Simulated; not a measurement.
# The band structure of BeI₂

A single layer of BeI₂ with a hexagonal cell, 3.0 Å from its lowest to its highest nuclei, with a = 3.848 Å in the plane. The bands below were calculated with the PBE functional (a plane-wave cutoff of 420 eV and 8 × 8 × 1 k-points). Zero is the top of the valence band.

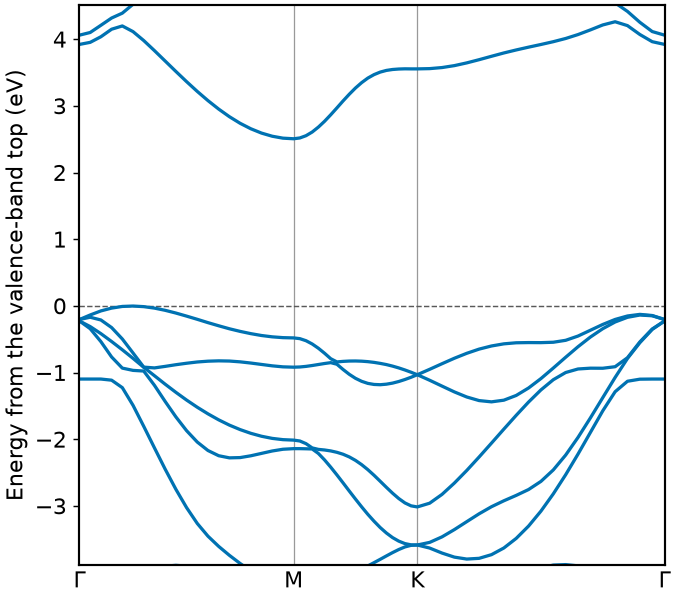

## Questions

1. Where on the path is the highest filled state?
2. Where is the bottom of the conduction band?
3. Is the gap on this path direct, and how large is it?

## Answers

1. Between Γ and M (about 25 % of the way from Γ).
2. At M.
3. Indirect, 2.51 eV; the smallest vertical gap is 2.99 eV.

Gaps from PBE tend to fall short of measured ones, often by a third or more. Spin–orbit coupling is left out.

Cost of the run (SCF and bands, PBE, BeI2, 3 atoms, k-mesh 8×8×1, cutoff 420 eV): 3.5 s of wall time on 4 threads of Arm Neoverse V2, shared host.
